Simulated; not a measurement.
Single-point calculation of SnH4O4

- system: SnH4O4
- method: RKS PBE0-D4/def2-SVP

The geometry comes from this level: B3LYP-D4/def2-SVP.

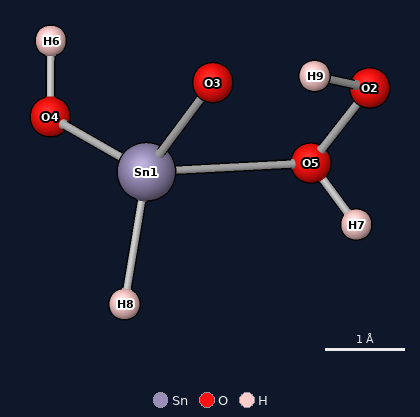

The structure as given in the input (ball-and-stick view, seen at a tilt; atoms are numbered from 1 in the order of the input). Sticks mark near contacts. Bond lengths as drawn: H–O 0.97 to 1.05 Å, H–Sn 1.71 Å, O–O 1.45 Å and O–Sn 1.88 to 2.37 Å.

## The input
```yaml
crystal:
  periodic: [false, false, false]
  atoms:
    - {symbol: Sn, position_ang: [-0.623443, 0.026211, 0.835381]}
    - {symbol: O, position_ang: [1.263903, 0.861566, -1.413649]}
    - {symbol: O, position_ang: [-0.799018, 1.615407, -0.158582]}
    - {symbol: O, position_ang: [-1.654979, -1.607040, 0.388618]}
    - {symbol: O, position_ang: [1.320872, -0.255288, -0.489971]}
    - {symbol: H, position_ang: [-2.133330, -1.510143, -0.448782]}
    - {symbol: H, position_ang: [2.190154, -0.135378, -0.070882]}
    - {symbol: H, position_ang: [0.015431, -0.342257, 2.378086]}
    - {symbol: H, position_ang: [0.420412, 1.346932, -1.020218]}
basis:
  gaussian: {orbitals: def2-SVP, initial_orbitals: start.molden}
hamiltonian: {xc: pbe0, dispersion: d4}
output: {orbitals: {seedname: orbitals}}
```

Machine: 4 threads of Arm Neoverse V1, 23 GiB of memory available, shared host.

Launched with:
```bash
dft run in.yaml --threads 4 --pin off --events-out ev --progress --plain --max-ram 3916MiB
```

## Log
```
Functional definition: PBE0
  name "PBE0"
  cite "Adamo & Barone, J. Chem. Phys. 110, 6158 (1999) doi:10.1063/1.478522"
  cite "Perdew, Burke & Ernzerhof, Phys. Rev. Lett. 77, 3865 (1996) doi:10.1103/PhysRevLett.77.3865"
  parent pbe
  parameter a = 0.25
  parameter kappa = 0.804
  parameter beta = 0.06672455060314922
  exchange = (1 - a)*pbe_x(kappa = kappa, mu = beta*pi^2/3) + a*exact_x
  correlation = pbe_c(beta = beta)
1064 factors; integrals over basis functions are off by at most 1.1e-3 eV
mean field evaluation 1: about -13966.2117 eV, gradient 1.3e2 eV
mean field evaluation 2: about -14011.0033 eV, gradient 7.1e1 eV
mean field evaluation 4: about -14064.7208 eV, gradient 1.8e1 eV
mean field evaluation 8: about -14065.9950 eV, gradient 1.3e-1 eV
mean field evaluation 16: about -14065.3188 eV, gradient 1.6e1 eV
mean field -14065.99505633 eV, -516.9157840462 hartree, gradient 2.5e-5 eV, S^2 0.000000; 1 other end points of the search recorded, 0 dependent functions left out
reference -14065.99508412 eV, -516.9157850676 hartree; 29, 29 occupied and 73, 73 virtual orbitals, 1064 factors
Total energy: -14066.14591522 eV, -516.9213280082 hartree
```

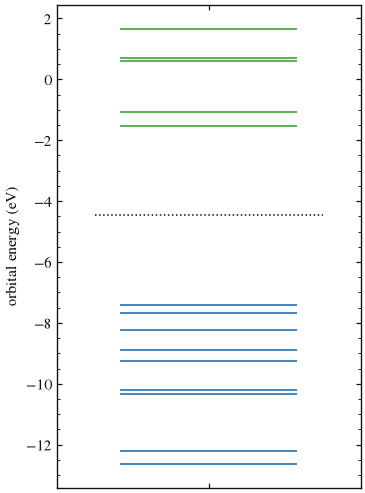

Orbital energies near the frontier; the dotted line parts filled from empty levels, and levels within 0.02 eV of each other stand side by side. Highest filled −7.41 eV, lowest empty −1.52 eV, 5.89 eV apart.

## Key numbers

| quantity | value |
| --- | --- |
| outcome | converged |
| total energy | −14066.1459 eV |
| mean-field energy | −14065.9951 eV |
| dispersion energy | −0.1508 eV |
| SCF solution under orbital rotations | stable |
| HOMO | −7.41 eV |
| LUMO | −1.52 eV |
| wall time | 1.7 s (CPU time 6.1 s) |
| peak memory | 0.2 GiB |
